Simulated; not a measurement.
# Relaxation around an N vacancy in AlGaN₂

An N vacancy in AlGaN₂, a crystal with space group P3m1: charge state +2, in a supercell of 71 atoms whose total spin moment was set to 1 μB. The atoms were relaxed with PBEsol.

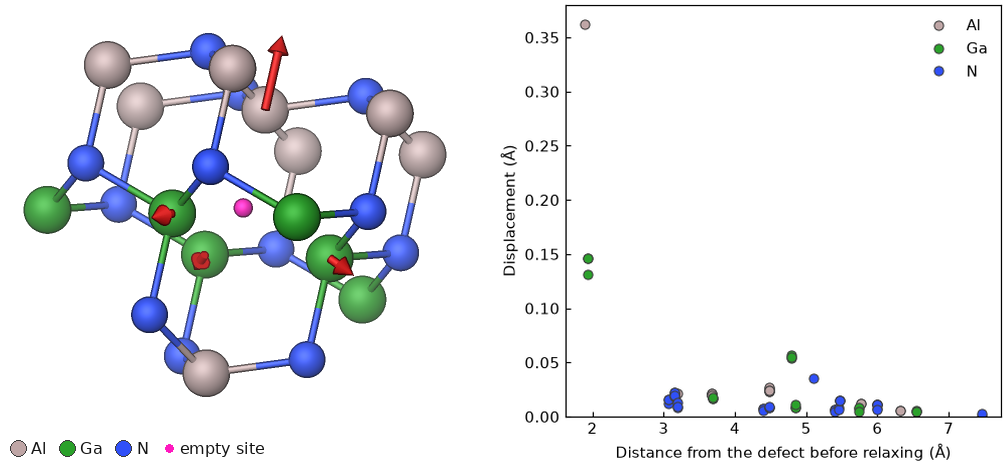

Left: the surroundings of the defect before relaxing, with arrows 4 times as long as the displacements. Right: how far each atom moves.

The nearest neighbours of the empty site are one Al and three Ga. Their distance from it grows from 1.92 to 2.12 Å on average. The largest displacement is 0.36 Å; beyond 4.7 Å, half the shortest distance between a defect and its periodic image, no atom moves by more than 0.06 Å.

Measured cost: 3.3 min on 4 threads of Arm Neoverse V1, shared host (relaxation of atoms, PBEsol, spin-polarised, Al18Ga18N35, 71 atoms, charge +2, k-mesh 1×1×1, cutoff 420 eV).
